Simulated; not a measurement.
# Ca interstitial in CaO: how the atoms around it move

A Ca interstitial in CaO, a crystal with space group Fm3̄m: charge state +1, in a supercell of 55 atoms whose total spin moment was set to 1 μB. The atoms were relaxed with r²SCAN.

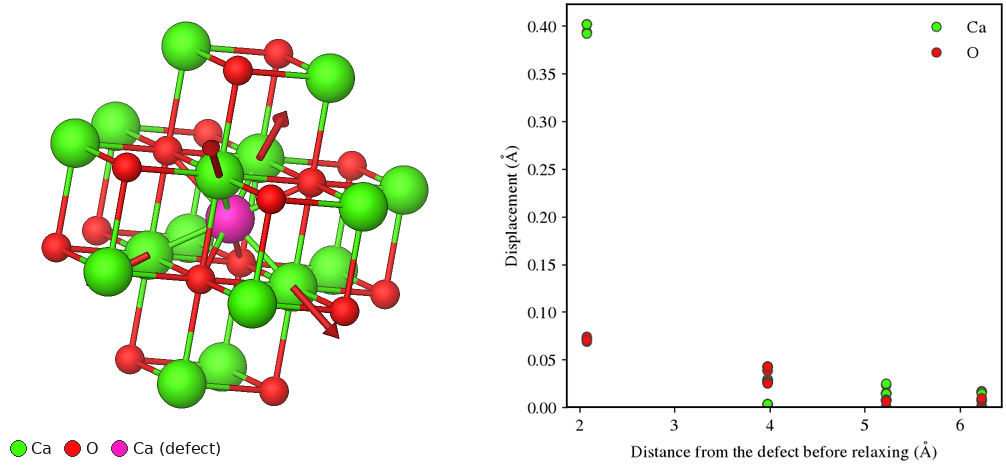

Left: the surroundings of the defect before relaxing, with arrows 4 times as long as the displacements. Right: how far each other atom moves.

The nearest neighbours of the Ca atom are four O and four Ca. Their distance from it grows from 2.08 to 2.30 Å on average. They don't all do so alike: afterwards they lie between 2.12 and 2.48 Å away. The largest displacement of another atom is 0.40 Å; beyond 5.1 Å, half the shortest distance between a defect and its periodic image, no atom moves by more than 0.03 Å.

Cost of the run (relaxation of atoms, r2SCAN, spin-polarised, Ca28O27, 55 atoms, charge +1, k-mesh 1×1×1, cutoff 500 eV): 6.6 min of wall time on 8 threads of Arm Neoverse N1, shared host.
